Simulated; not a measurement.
**Run report: AlGaAs2, geometry relaxation (part 1 of 3)**

System: AlGaAs2 (slab, 16 atoms in the cell).
Method: DFT PBE, scalar-relativistic, plane waves, PAW, no spin polarisation.

The structure derives from a Materials Project entry. It belongs to a series of runs on one base structure; here: (1 0 1) slab, atoms relaxed.

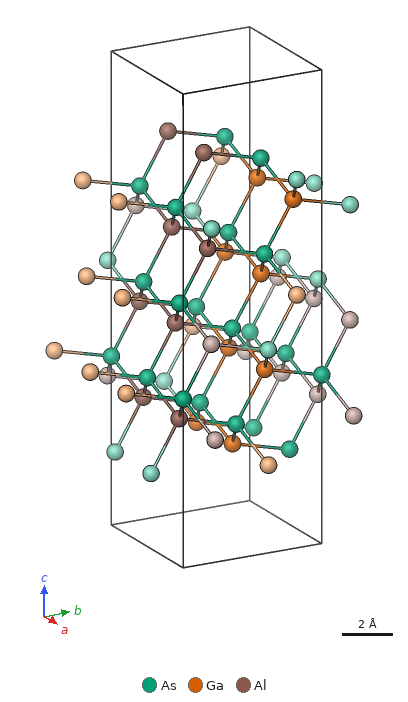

**Figure 1.** The structure as given in the input (ball-and-stick view of the 2 × 1 repeat of the cell, with the vacuum cut short, seen slightly off an axis; neighbours outside the cell are drawn fainter). An atom can appear more than once, as a periodic image.

## Input
```yaml
crystal:
  lattice:
    - [4.0571817204, 0.0, 0.0]
    - [-2.0285908602, 6.7266548857, 0.0]
    - [0.0, 0.0, 27.5448464647]
  atoms:
    - { symbol: As, position: [0.4552240868, 0.9104481735, 0.2722832385] }
    - { symbol: Ga, position: [0.2729785604, 0.5459571209, 0.2880218059] }
    - { symbol: As, position: [0.7267638959, 0.4535277918, 0.3351924361] }
    - { symbol: Al, position: [0.5450876866, 0.0901753731, 0.3508818378] }
    - { symbol: As, position: [0.0006978232, 0.0013956464, 0.3978948797] }
    - { symbol: Ga, position: [0.8184522969, 0.6369045937, 0.4136334472] }
    - { symbol: As, position: [0.2722376323, 0.5444752646, 0.4608040773] }
    - { symbol: Al, position: [0.090561423, 0.181122846, 0.476493479] }
    - { symbol: As, position: [0.5461715596, 0.0923431192, 0.523506521] }
    - { symbol: Ga, position: [0.3639260333, 0.7278520666, 0.5392450884] }
    - { symbol: As, position: [0.8177113687, 0.6354227374, 0.5864157186] }
    - { symbol: Al, position: [0.6360351594, 0.2720703188, 0.6021051203] }
    - { symbol: As, position: [0.091645296, 0.183290592, 0.6491181622] }
    - { symbol: Ga, position: [0.9093997697, 0.8187995394, 0.6648567296] }
    - { symbol: As, position: [0.3631851051, 0.7263702103, 0.7120273598] }
    - { symbol: Al, position: [0.1815088958, 0.3630177916, 0.7277167615] }
basis:
  ecutwfc: 420
kpoints:
  mp_grid: { grid: [7, 4, 1] }
hamiltonian:
  xc: pbe
scf:
  occupations: { method: gaussian, width: 0.05 }
output:
  forces: true
  eigenvalues: true
  write_density: true
  write_potential: true
  elf: true
  volumetric_format: npy
relax:
  adjacent_minimum: "off"
  f_tol: 0.02
  max_steps: 60
efield:
  axis: 3
  dipole_correction: true
  ramp_width: 0.04
```

Machine: 2 threads of Intel Xeon @ 2.50GHz (Skylake/Cascade Lake), 189 GiB of memory available, shared host.

Command:
```bash
dft run input.yaml --threads 2 --pin off --max-ram 5120MiB --backend cpu --events-out ev --progress --plain --runs-dir out
```

## The program's output
```
Warning: crystal.symmetry: narrowed to the stabiliser of the k-point mesh — unitary ops 2 → 1; excluded 1 operation that carries a point of the 7×4×1 mesh (shift [0, 0, 0]) off the mesh (the run samples exactly the mesh kpoints.mp_grid names, as under crystal.symmetry.detect: false, and its converged state has the mesh's symmetry, not the crystal's; ε∞, the Born charges and the force constants of a linear response (`dielectric:` by the response, `phonons.method: dfpt`) are averaged over those of the crystal's operations that the state keeps within a tolerance, where `mesh_tensors`, `unaveraged_element` or `gamma_mean_max_change_ev_ang2` stands beside them; a row that `dielectric.field_direction` solves alone is averaged likewise, with nothing beside; a Γ-centred mesh of equal divisions is mapped onto itself by every operation and keeps the whole group, as does a half-shifted one under kpoints.further_shifts: images)
Engine: dft, x86_64-unknown-linux-gnu
Pseudopotentials: kind: paw
Pseudopotential: As, paw, valence charge 15, recommended cutoff 420 eV (normal), As.paw
Pseudopotential: Ga, paw, valence charge 13, recommended cutoff 420 eV (normal), Ga.paw
Pseudopotential: Al, paw, valence charge 3, recommended cutoff 420 eV (normal), Al.paw
Functional definition: PBE
  parameter kappa = 0.804
  parameter beta = 0.06672455060314922
  exchange = pbe_x(kappa = kappa, mu = beta*pi^2/3)
  correlation = pbe_c(beta = beta)
Crystal: 16 atoms, lattice volume = 751.734 Å³
Basis set: ecut = 420 eV, 14725 PW (Γ), exchange–correlation on 60×96×384 points (8 copies of the dense FFT grid, shifted against one another)
Bands: 111, of which v1, the nominal top of the filled ones, is band 92 counted from 1 (91 counted from 0)
Symmetry: 1 space group operations
k-points: 15 of 28 (time reversal used)
Non-local potential: As, projectors of the file, l = 0: 2, l = 1: 2, l = 2: 3, l = 3: 1
Non-local potential: Ga, projectors of the file, l = 0: 2, l = 1: 2, l = 2: 3, l = 3: 1
Non-local potential: Al, projectors of the file, l = 0: 2, l = 1: 2, l = 2: 1
PAW form: soft (Blöchl's): semilocal exchange-correlation on the pseudo side does not see the compensation charge
PAW one-centre angular grid: As, 590 points (default); XC on 64 Gauss nodes
PAW one-centre angular grid: Ga, 590 points (default); XC on 64 Gauss nodes
PAW one-centre angular grid: Al, 110 points (default); XC on 64 Gauss nodes
Initial density: superposition of atomic densities (neutral atoms: chi_scale 0, normalization atom), corrected by the library's trained network
Initial wavefunctions: pseudopotential atomic-orbital guess
Functional: x = pbe(κ = 0.804, μ = 0.2195149727645171), c = pbe(β = 0.06672455060314922)
SCF iter   1: F=—  HF=-56132.725901 eV  |F-HF|=—  |Δ(HF+E_count)|=         —  Δρ=2.27e-3  dr2=1.79e-1  ethr=1.77e-3  p=0.017 e·Å  D=4.15e-3 V/Å  ΔV_dip=-0.11 eV  dr2_dipole=3.77e-3  V_vac-E_F(+/−)=4.78/4.89 eV  ⟨swp⟩=6.6  Hψ=6498  notcnv=0  defer=53
efield: sawtooth ramp at fractional position 0.9800 (placed from the atoms, in the widest stretch of the axis that holds none; the zero of the levels goes with the place), width 0.0400; the density the first Hamiltonian is built on has a dipole p = 0.017 e·Å; the dipole correction subtracts the counter field D = 4.15e-3 V/Å, which shifts the + side's vacuum level by -0.11 eV against the − side's; the planar-averaged density in the ramp window peaks in size at 1.4e-5 e/Å³
preconditioner: auto → LDOS  [metal: Δε(μ)=0.036 eV  Ē_g=11.826 eV  σ=0.050 eV  W_gap=0.36  n_scr=142 (ndim 8)  ℏωp=13.8 eV  f_vac=0.453  D(μ)=10.06/eV (n_scr^D=34)  β→1.0]
SCF iter   2: F=—  HF=-56132.710385 eV  |F-HF|=—  |Δ(HF+E_count)|=   1.55e-2  Δρ=1.68e-3  dr2=8.03e-2  ethr=9.73e-5  p=-0.007 e·Å  D=-1.78e-3 V/Å  ΔV_dip=0.05 eV  dr2_dipole=8.70e-3  V_vac-E_F(+/−)=4.83/4.78 eV  ⟨swp⟩=2.9  Hψ=2775  notcnv=0  defer=188
SCF iter   3: F=—  HF=-56132.700862 eV  |F-HF|=—  |Δ(HF+E_count)|=   9.52e-3  Δρ=9.49e-4  dr2=4.35e-2  ethr=4.36e-5  p=-0.003 e·Å  D=-7.25e-4 V/Å  ΔV_dip=0.02 eV  dr2_dipole=6.23e-3  V_vac-E_F(+/−)=4.83/4.81 eV  ⟨swp⟩=2.0  Hψ=2541  notcnv=0  defer=188
SCF iter   4: F=—  HF=-56132.697889 eV  |F-HF|=—  |Δ(HF+E_count)|=   2.97e-3  Δρ=7.09e-4  dr2=2.67e-2  ethr=2.37e-5  p=-0.005 e·Å  D=-1.23e-3 V/Å  ΔV_dip=0.03 eV  dr2_dipole=5.49e-3  V_vac-E_F(+/−)=4.84/4.81 eV  ⟨swp⟩=2.0  Hψ=1993  notcnv=0  defer=188
SCF iter   5: F=—  HF=-56132.696077 eV  |F-HF|=—  |Δ(HF+E_count)|=   1.81e-3  Δρ=5.35e-4  dr2=1.23e-2  ethr=1.45e-5  p=-0.006 e·Å  D=-1.43e-3 V/Å  ΔV_dip=0.04 eV  dr2_dipole=2.29e-3  V_vac-E_F(+/−)=4.85/4.81 eV  ⟨swp⟩=2.0  Hψ=2258  notcnv=0  defer=188
SCF iter   6: F=—  HF=-56132.694462 eV  |F-HF|=—  |Δ(HF+E_count)|=   1.61e-3  Δρ=2.86e-4  dr2=2.66e-3  ethr=6.67e-6  p=-0.006 e·Å  D=-1.37e-3 V/Å  ΔV_dip=0.04 eV  dr2_dipole=8.45e-4  V_vac-E_F(+/−)=4.85/4.82 eV  ⟨swp⟩=2.0  Hψ=2260  notcnv=0  defer=188
SCF iter   7: F=—  HF=-56132.694291 eV  |F-HF|=—  |Δ(HF+E_count)|=   1.71e-4  Δρ=1.61e-4  dr2=7.32e-4  ethr=1.45e-6  p=-0.002 e·Å  D=-4.85e-4 V/Å  ΔV_dip=0.01 eV  dr2_dipole=6.50e-5  V_vac-E_F(+/−)=4.84/4.83 eV  ⟨swp⟩=2.0  Hψ=2448  notcnv=0  defer=188
SCF iter   8: F=—  HF=-56132.694282 eV  |F-HF|=—  |Δ(HF+E_count)|=   9.53e-6  Δρ=9.35e-5  dr2=2.57e-4  ethr=3.98e-7  p=-0.000 e·Å  D=-2.15e-5 V/Å  ΔV_dip=0.00 eV  dr2_dipole=6.21e-6  V_vac-E_F(+/−)=4.83/4.83 eV  ⟨swp⟩=2.0  Hψ=2264  notcnv=0  defer=188
SCF iter   9: F=—  HF=-56132.694272 eV  |F-HF|=—  |Δ(HF+E_count)|=   9.99e-6  Δρ=5.85e-5  dr2=1.10e-4  ethr=1.40e-7  p=0.001 e·Å  D=3.60e-4 V/Å  ΔV_dip=-0.01 eV  dr2_dipole=5.91e-8  V_vac-E_F(+/−)=4.82/4.83 eV  ⟨swp⟩=2.0  Hψ=2260  notcnv=0  defer=188
SCF iter  10: F=—  HF=-56132.694258 eV  |F-HF|=—  |Δ(HF+E_count)|=   1.36e-5  Δρ=3.21e-5  dr2=3.51e-5  ethr=5.97e-8  p=0.002 e·Å  D=5.28e-4 V/Å  ΔV_dip=-0.01 eV  dr2_dipole=3.46e-8  V_vac-E_F(+/−)=4.82/4.83 eV  ⟨swp⟩=2.0  Hψ=2192  notcnv=0  defer=188
SCF iter  11: F=—  HF=-56132.694255 eV  |F-HF|=—  |Δ(HF+E_count)|=   2.95e-6  Δρ=2.11e-5  dr2=1.22e-5  ethr=1.91e-8  p=0.002 e·Å  D=5.69e-4 V/Å  ΔV_dip=-0.02 eV  dr2_dipole=7.41e-8  V_vac-E_F(+/−)=4.82/4.83 eV  ⟨swp⟩=2.0  Hψ=2184  notcnv=0  defer=188
SCF iter  12: F=-56132.694252 eV  HF=-56132.694255 eV  |F-HF|=3.76e-6  |Δ(HF+E_count)|=   2.57e-7  Δρ=1.38e-5  dr2=5.21e-6  ethr=5.43e-9  p=0.002 e·Å  D=5.80e-4 V/Å  ΔV_dip=-0.02 eV  dr2_dipole=4.36e-7  V_vac-E_F(+/−)=4.82/4.83 eV  ⟨swp⟩=19.5  Hψ=16295  notcnv=0
SCF 1 converged in 12 iterations: F = -56132.694252 eV  dr2 = 5.21e-6
  greatest PAW one-centre occupation: 0.999 electrons in one spin orbital (limit 2), on the As atom at site 0 (counted from 0), in its partial waves of l = 2
relax step   1: F+E_penalty+E_count = -56132.69425162 eV  Δ(F+E_penalty+E_count) = +0.000e0 eV  max|allowed force component| = 1.337e0 eV/Å  Δτ_max = 0.0000 Å  (12 SCF iters, dr2 threshold 1.00e-5 eV, accepted)
Initial density: handed on by an earlier stage of this run
Initial wavefunctions: those handed on with the density
iter 1 solved again at ethr=4.32e-5 eV; its pass at ethr=3.10e-3 eV (dr2=7.95e-2 eV) is discarded
SCF iter   1: F=—  HF=-56133.271944 eV  |F-HF|=—  |Δ(HF+E_count)|=         —  Δρ=3.66e-3  dr2=7.79e-2  ethr=4.32e-5  p=0.002 e·Å  D=5.82e-4 V/Å  ΔV_dip=-0.02 eV  dr2_dipole=4.22e-3  V_vac-E_F(+/−)=4.72/4.74 eV  ⟨swp⟩=1.3  Hψ=5126  notcnv=0  defer=176
efield: sawtooth ramp at fractional position 0.9800 (handed on by an earlier solve), width 0.0400; the density the first Hamiltonian is built on has a dipole p = 0.002 e·Å; the dipole correction subtracts the counter field D = 5.82e-4 V/Å, which shifts the + side's vacuum level by -0.02 eV against the − side's; the planar-averaged density in the ramp window peaks in size at 1.9e-6 e/Å³
preconditioner: auto → LDOS  [metal: Δε(μ)=0.006 eV  Ē_g=11.836 eV  σ=0.050 eV  W_gap=0.06  n_scr=142 (ndim 8)  ℏωp=13.8 eV  f_vac=0.454  D(μ)=9.56/eV (n_scr^D=34)  β→1.0]
SCF iter   2: F=—  HF=-56133.264742 eV  |F-HF|=—  |Δ(HF+E_count)|=   7.20e-3  Δρ=1.10e-3  dr2=3.06e-2  ethr=4.24e-5  p=-0.014 e·Å  D=-3.36e-3 V/Å  ΔV_dip=0.09 eV  dr2_dipole=3.82e-3  V_vac-E_F(+/−)=4.74/4.65 eV  ⟨swp⟩=2.4  Hψ=2681  notcnv=0  defer=176
SCF iter   3: F=—  HF=-56133.260763 eV  |F-HF|=—  |Δ(HF+E_count)|=   3.98e-3  Δρ=5.30e-4  dr2=1.29e-2  ethr=1.67e-5  p=0.002 e·Å  D=5.16e-4 V/Å  ΔV_dip=-0.01 eV  dr2_dipole=1.96e-4  V_vac-E_F(+/−)=4.74/4.75 eV  ⟨swp⟩=2.0  Hψ=2614  notcnv=0  defer=183
SCF iter   4: F=—  HF=-56133.259074 eV  |F-HF|=—  |Δ(HF+E_count)|=   1.69e-3  Δρ=3.00e-4  dr2=2.98e-3  ethr=6.99e-6  p=-0.004 e·Å  D=-1.08e-3 V/Å  ΔV_dip=0.03 eV  dr2_dipole=6.78e-5  V_vac-E_F(+/−)=4.74/4.71 eV  ⟨swp⟩=2.0  Hψ=1885  notcnv=0  defer=182
SCF iter   5: F=—  HF=-56133.258911 eV  |F-HF|=—  |Δ(HF+E_count)|=   1.63e-4  Δρ=2.45e-4  dr2=2.10e-3  ethr=1.62e-6  p=-0.005 e·Å  D=-1.15e-3 V/Å  ΔV_dip=0.03 eV  dr2_dipole=1.21e-4  V_vac-E_F(+/−)=4.74/4.71 eV  ⟨swp⟩=2.0  Hψ=1718  notcnv=0  defer=182
SCF iter   6: F=—  HF=-56133.258781 eV  |F-HF|=—  |Δ(HF+E_count)|=   1.29e-4  Δρ=1.89e-4  dr2=1.38e-3  ethr=1.14e-6  p=-0.005 e·Å  D=-1.26e-3 V/Å  ΔV_dip=0.03 eV  dr2_dipole=1.13e-4  V_vac-E_F(+/−)=4.74/4.71 eV  ⟨swp⟩=1.9  Hψ=1655  notcnv=0  defer=182
SCF iter   7: F=—  HF=-56133.258599 eV  |F-HF|=—  |Δ(HF+E_count)|=   1.83e-4  Δρ=1.01e-4  dr2=4.98e-4  ethr=7.50e-7  p=-0.005 e·Å  D=-1.13e-3 V/Å  ΔV_dip=0.03 eV  dr2_dipole=8.65e-5  V_vac-E_F(+/−)=4.74/4.71 eV  ⟨swp⟩=2.0  Hψ=2253  notcnv=0  defer=182
SCF iter   8: F=—  HF=-56133.258538 eV  |F-HF|=—  |Δ(HF+E_count)|=   6.05e-5  Δρ=6.27e-5  dr2=1.79e-4  ethr=2.70e-7  p=-0.004 e·Å  D=-1.03e-3 V/Å  ΔV_dip=0.03 eV  dr2_dipole=4.79e-5  V_vac-E_F(+/−)=4.74/4.71 eV  ⟨swp⟩=2.0  Hψ=2312  notcnv=0  defer=182
SCF iter   9: F=-56133.258436 eV  HF=-56133.258532 eV  |F-HF|=9.57e-5  |Δ(HF+E_count)|=   5.82e-6  Δρ=4.44e-5  dr2=8.97e-5  ethr=5.43e-8  p=-0.004 e·Å  D=-9.04e-4 V/Å  ΔV_dip=0.02 eV  dr2_dipole=2.04e-5  V_vac-E_F(+/−)=4.73/4.71 eV  ⟨swp⟩=18.8  Hψ=15688  notcnv=0
SCF 2 converged in 9 iterations: F = -56133.258436 eV  dr2 = 8.97e-5
relax step   2: F+E_penalty+E_count = -56133.25843644 eV  Δ(F+E_penalty+E_count) = -5.642e-1 eV  max|allowed force component| = 8.669e-1 eV/Å  Δτ_max = 0.1948 Å  (9 SCF iters, dr2 threshold 1.00e-4 eV, accepted)
[... from here on the SCF iterations and repeated set-up lines of each step are left out, up to the last step ...]
SCF 3 converged in 7 iterations: F = -56133.604507 eV  dr2 = 4.66e-5
relax step   3: F+E_penalty+E_count = -56133.60450663 eV  Δ(F+E_penalty+E_count) = -3.461e-1 eV  max|allowed force component| = 3.819e-1 eV/Å  Δτ_max = 0.1949 Å  (7 SCF iters, dr2 threshold 4.70e-5 eV, accepted)
SCF 4 converged in 13 iterations: F = -56133.765580 eV  dr2 = 6.53e-6
relax step   4: F+E_penalty+E_count = -56133.76557985 eV  Δ(F+E_penalty+E_count) = -1.611e-1 eV  max|allowed force component| = 3.327e-1 eV/Å  Δτ_max = 0.1923 Å  (13 SCF iters, dr2 threshold 2.83e-5 eV, accepted)
SCF 5 converged in 8 iterations: F = -56133.841165 eV  dr2 = 1.57e-5
relax step   5: F+E_penalty+E_count = -56133.84116512 eV  Δ(F+E_penalty+E_count) = -7.559e-2 eV  max|allowed force component| = 3.013e-1 eV/Å  Δτ_max = 0.1949 Å  (8 SCF iters, dr2 threshold 2.15e-5 eV, accepted)
SCF 6 converged in 7 iterations: F = -56133.903749 eV  dr2 = 1.70e-5
relax step   6: F+E_penalty+E_count = -56133.90374904 eV  Δ(F+E_penalty+E_count) = -6.258e-2 eV  max|allowed force component| = 1.437e-1 eV/Å  Δτ_max = 0.1956 Å  (7 SCF iters, dr2 threshold 6.89e-5 eV, accepted)
SCF 7 converged in 8 iterations: F = -56133.931194 eV  dr2 = 3.73e-6
relax step   7: F+E_penalty+E_count = -56133.93119408 eV  Δ(F+E_penalty+E_count) = -2.745e-2 eV  max|allowed force component| = 1.559e-1 eV/Å  Δτ_max = 0.1937 Å  (8 SCF iters, dr2 threshold 4.70e-6 eV, accepted)
SCF 8 converged in 6 iterations: F = -56133.937825 eV  dr2 = 1.16e-6
relax step   8: F+E_penalty+E_count = -56133.93782493 eV  Δ(F+E_penalty+E_count) = -6.631e-3 eV  max|allowed force component| = 9.504e-2 eV/Å  Δτ_max = 0.1025 Å  (6 SCF iters, dr2 threshold 5.53e-6 eV, accepted)
SCF 9 converged in 6 iterations: F = -56133.941188 eV  dr2 = 3.16e-6
relax step   9: F+E_penalty+E_count = -56133.94118753 eV  Δ(F+E_penalty+E_count) = -3.363e-3 eV  max|allowed force component| = 5.261e-2 eV/Å  Δτ_max = 0.0600 Å  (6 SCF iters, dr2 threshold 3.36e-6 eV, accepted)
SCF 10 converged in 7 iterations: F = -56133.941935 eV  dr2 = 3.79e-7
relax step  10: F+E_penalty+E_count = -56133.94193454 eV  Δ(F+E_penalty+E_count) = -7.470e-4 eV  max|allowed force component| = 3.572e-2 eV/Å  Δτ_max = 0.0577 Å  (7 SCF iters, dr2 threshold 8.48e-7 eV, accepted)
SCF iter   1: F=—  HF=-56133.942362 eV  |F-HF|=—  |Δ(HF+E_count)|=         —  Δρ=5.20e-4  dr2=1.43e-3  ethr=6.17e-6  p=0.105 e·Å  D=2.52e-2 V/Å  ΔV_dip=-0.69 eV  dr2_dipole=1.75e-4  V_vac-E_F(+/−)=3.93/4.63 eV  ⟨swp⟩=2.6  Hψ=2953  notcnv=0  defer=191
efield: sawtooth ramp at fractional position 0.9800 (handed on by an earlier solve), width 0.0400; the density the first Hamiltonian is built on has a dipole p = 0.105 e·Å; the dipole correction subtracts the counter field D = 2.52e-2 V/Å, which shifts the + side's vacuum level by -0.69 eV against the − side's; the planar-averaged density in the ramp window peaks in size at 2.7e-6 e/Å³
preconditioner: auto → LDOS  [metal: Δε(μ)=0.022 eV  Ē_g=11.865 eV  σ=0.050 eV  W_gap=0.24  n_scr=142 (ndim 8)  ℏωp=13.8 eV  f_vac=0.472  D(μ)=6.18/eV (n_scr^D=24)  β→1.0]
SCF iter   2: F=—  HF=-56133.942341 eV  |F-HF|=—  |Δ(HF+E_count)|=   2.06e-5  Δρ=1.23e-4  dr2=3.64e-4  ethr=7.77e-7  p=0.105 e·Å  D=2.52e-2 V/Å  ΔV_dip=-0.69 eV  dr2_dipole=2.31e-5  V_vac-E_F(+/−)=3.93/4.63 eV  ⟨swp⟩=2.1  Hψ=2707  notcnv=0  defer=188
SCF iter   3: F=—  HF=-56133.942276 eV  |F-HF|=—  |Δ(HF+E_count)|=   6.50e-5  Δρ=5.92e-5  dr2=1.12e-4  ethr=1.98e-7  p=0.105 e·Å  D=2.53e-2 V/Å  ΔV_dip=-0.70 eV  dr2_dipole=3.64e-7  V_vac-E_F(+/−)=3.93/4.63 eV  ⟨swp⟩=2.0  Hψ=2783  notcnv=0  defer=188
SCF iter   4: F=—  HF=-56133.942255 eV  |F-HF|=—  |Δ(HF+E_count)|=   2.17e-5  Δρ=1.83e-5  dr2=8.70e-6  ethr=6.11e-8  p=0.105 e·Å  D=2.53e-2 V/Å  ΔV_dip=-0.70 eV  dr2_dipole=9.73e-7  V_vac-E_F(+/−)=3.93/4.63 eV  ⟨swp⟩=2.0  Hψ=1870  notcnv=0  defer=188
SCF iter   5: F=—  HF=-56133.942474 eV  |F-HF|=—  |Δ(HF+E_count)|=   2.19e-4  Δρ=5.19e-6  dr2=8.09e-7  ethr=4.73e-9  p=0.105 e·Å  D=2.53e-2 V/Å  ΔV_dip=-0.70 eV  dr2_dipole=5.46e-8  V_vac-E_F(+/−)=3.93/4.63 eV  ⟨swp⟩=2.1  Hψ=1958  notcnv=0  defer=188
SCF iter   6: F=—  HF=-56133.942474 eV  |F-HF|=—  |Δ(HF+E_count)|=   2.17e-7  Δρ=2.51e-6  dr2=1.35e-7  ethr=4.39e-10  p=0.105 e·Å  D=2.53e-2 V/Å  ΔV_dip=-0.70 eV  dr2_dipole=7.96e-9  V_vac-E_F(+/−)=3.93/4.63 eV  ⟨swp⟩=2.2  Hψ=1974  notcnv=0  defer=188
SCF iter   7: F=-56133.942474 eV  HF=-56133.942474 eV  |F-HF|=7.57e-8  |Δ(HF+E_count)|=   7.98e-8  Δρ=1.36e-6  dr2=2.86e-8  ethr=5.43e-11  p=0.105 e·Å  D=2.53e-2 V/Å  ΔV_dip=-0.70 eV  dr2_dipole=3.37e-11  V_vac-E_F(+/−)=3.93/4.63 eV  ⟨swp⟩=16.3  Hψ=12424  notcnv=0
SCF 11 converged in 7 iterations: F = -56133.942474 eV  dr2 = 2.86e-8
relax step  11: F+E_penalty+E_count = -56133.94247417 eV  Δ(F+E_penalty+E_count) = -5.396e-4 eV  max|allowed force component| = 1.585e-2 eV/Å  Δτ_max = 0.0237 Å  (7 SCF iters, accepted)
```

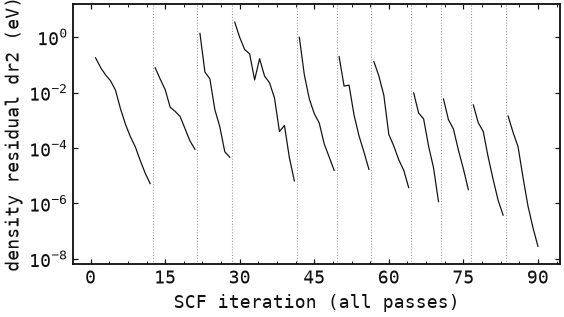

**Figure 2.** Convergence of the self-consistent field: density residual dr2 against the SCF iteration. The dotted lines part the SCF passes of the relaxation: geometry steps, rejected trials and re-solves on a re-selected basis. The 11 passes take 6 to 13 iterations each, 90 in all.

Cost: the PBE relaxation behind this (16 atoms in its input) needed 28 min on 2 threads of Intel Xeon at 2.5 GHz (Skylake/Cascade Lake). The machine was shared, so the time is rough. The program was a development build.
